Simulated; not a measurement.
## Single-point calculation, with input and output: C2H4B2

- system: C2H4B2
- method: RKS wB97M-V/def2-TZVPP

The geometry comes from this level: PBE0-D4/def2-TZVP.

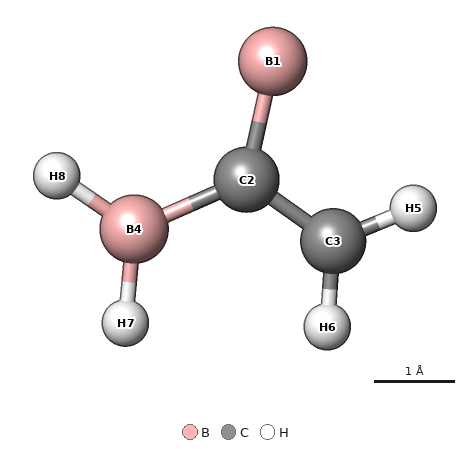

*The structure as given in the input (ball-and-stick view, seen on its broad side; atoms are numbered from 1 in the order of the input).*

Bond lengths as drawn: B–C 1.53 to 1.55 Å, B–H 1.19 to 1.20 Å, C–C 1.35 Å and C–H 1.09 Å.

### Input
```yaml
crystal:
  periodic: [false, false, false]
  atoms:
    - {symbol: B, position_ang: [-1.173927, 1.579591, -0.510965]}
    - {symbol: C, position_ang: [-0.291512, 0.383469, -0.127766]}
    - {symbol: C, position_ang: [0.825429, 0.735233, 0.544937]}
    - {symbol: B, position_ang: [-0.587997, -1.103017, -0.446457]}
    - {symbol: H, position_ang: [1.057531, 1.774226, 0.781831]}
    - {symbol: H, position_ang: [1.549273, -0.004227, 0.883629]}
    - {symbol: H, position_ang: [0.192658, -1.936198, -0.084686]}
    - {symbol: H, position_ang: [-1.571454, -1.429077, -1.040522]}
basis:
  gaussian: {orbitals: def2-TZVPP}
hamiltonian: {xc: {name: wB97M-V}}
```

Command:
```bash
dft run in.yaml --threads 2 --pin off --events-out ev --progress --plain --max-ram 4352MiB
```

### Output
```
Functional definition: wB97M-V
  name "wB97M-V"
  cite "Mardirossian & Head-Gordon, J. Chem. Phys. 144, 214110 (2016) doi:10.1063/1.4952647"
  cite "Becke, J. Chem. Phys. 107, 8554 (1997) doi:10.1063/1.475007"
  cite "Vydrov & Van Voorhis, J. Chem. Phys. 133, 244103 (2010) doi:10.1063/1.3521275"
  # Of w^i u^j: cxij and so on, Table III.
  parameter omega = 0.3/bohr
  parameter cx = 0.15
  parameter cx01 = 1.007
  parameter cx10 = 0.259
  parameter css00 = 0.443
  parameter css04 = -1.437
  parameter css10 = -4.535
  parameter css20 = -3.390
  parameter css43 = 4.278
  parameter cos00 = 1.000
  parameter cos10 = 1.358
  parameter cos20 = 2.924
  parameter cos21 = -8.812
  parameter cos60 = -1.390
  parameter cos61 = 9.142
  parameter b = 6.0
  parameter c = 0.01
  gx(w, u) = 1 - cx + cx01*u + cx10*w
  gss(w, u) = css00 + css04*u^4 + css10*w + css20*w^2 + css43*w^4*u^3
  gos(w, u) = cos00 + cos10*w + (cos20 + cos21*u)*w^2 + (cos60 + cos61*u)*w^6
  exchange = spin_sum(e_x_unif_sr(omega)*gx(b97_w, b97_u_x)) + cx*exact_x_sr(omega) + exact_x_lr(omega)
  correlation = spin_sum(e_c_pw_mod_same_spin*gss(b97_w, b97_u_same))
      + integral(e_c_pw_mod_opposite_spin*gos(b97_w_opposite, b97_u_opposite)) + vv10(b, c)
934 factors; their error is unknown
254 factors; integrals over basis functions are off by at most 1.1e-5 eV
mean field evaluation 1: about -3482.9385 eV, gradient 3.9e1 eV
mean field evaluation 2: about -3484.5242 eV, gradient 2.9e1 eV
mean field evaluation 4: about -3486.5227 eV, gradient 1.3e0 eV
mean field evaluation 8: about -3486.5197 eV, gradient 5.0e-2 eV
mean field -3486.51974500 eV, -128.1272373808 hartree, gradient 7.1e-5 eV, S^2 0.000000; 0 other end points of the search recorded, 0 dependent functions left out
reference -3486.51979548 eV, -128.1272392359 hartree; 13, 13 occupied and 167, 167 virtual orbitals, 934 factors
Total energy: -3486.51979548 eV, -128.1272392359 hartree
```

### Summary

```json
{"quantity": "outcome", "value": "converged"}
{"quantity": "total energy", "value": "−3486.5198 eV"}
{"quantity": "SCF solution under orbital rotations", "value": "stable"}
{"quantity": "hardware", "value": "2 threads of Arm Neoverse V2, 23 GiB of memory available, shared host"}
{"quantity": "wall time", "value": "6.5 s (CPU time 12 s)"}
{"quantity": "peak memory", "value": "0.41 GiB"}
```
